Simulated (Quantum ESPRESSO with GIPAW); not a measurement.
# Ba₃V₂O₈: what parts the ¹³⁷Ba shieldings of Ba(2) and Ba(1)

Ba₃V₂O₈ in the trigonal space group R3̄m. Shieldings were computed by the GIPAW method with PBEsol in Quantum ESPRESSO, after the atoms had been relaxed in the given cell. The method adds up four parts: the currents of the core electrons, of the valence electrons as smooth waves, and two corrections for what these waves miss close to the nucleus, one diamagnetic and one paramagnetic.

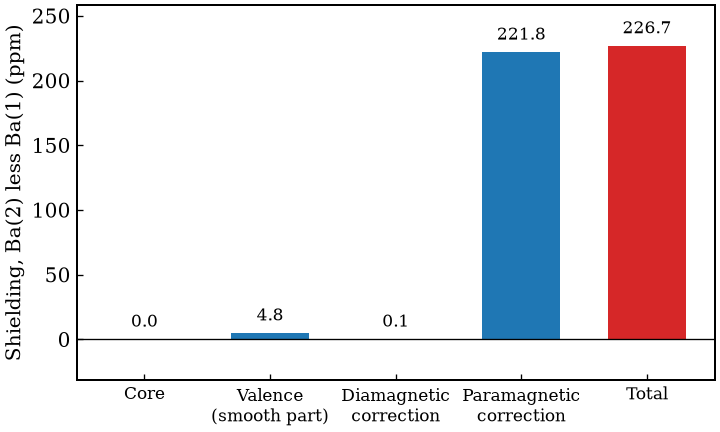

| site | neighbours | core | valence | diamagnetic corr. | paramagnetic corr. | shielding (ppm) |
| --- | --- | --- | --- | --- | --- | --- |
| Ba(1) | ten O at 2.60 to 2.94 Å | 6128.2 | 105.5 | −38.4 | −988.1 | 5207.2 |
| Ba(2) | 12 O at 2.75 to 3.33 Å | 6128.2 | 110.3 | −38.3 | −766.3 | 5433.9 |

Ba(2) is shielded by 226.7 ppm more than Ba(1). Most of this, 221.8 ppm, comes from the paramagnetic correction. The core part is that of the free atom and so the same on both. Paramagnetic currents need empty states that the field can mix in, so they answer to bonding far more than diamagnetic ones do.

Measured cost of this study's runs, whether or not they are used above (PBEsol, Ba3V2O8, 13 atoms, k-mesh 4×4×4, cutoff 55 Ry), all on 4 MPI ranks of Arm Neoverse V1, shared host:

| program | run | wall time |
| --- | --- | --- |
| Quantum ESPRESSO's pw.x | SCF | 8.9 min |
| Quantum ESPRESSO's gipaw.x | NMR shieldings | 58 min |

Each time is that of one step. Some steps read the files of earlier runs, which need not all be listed here.

[This study's Quantum ESPRESSO runs used a patched development version (8.0dev).]
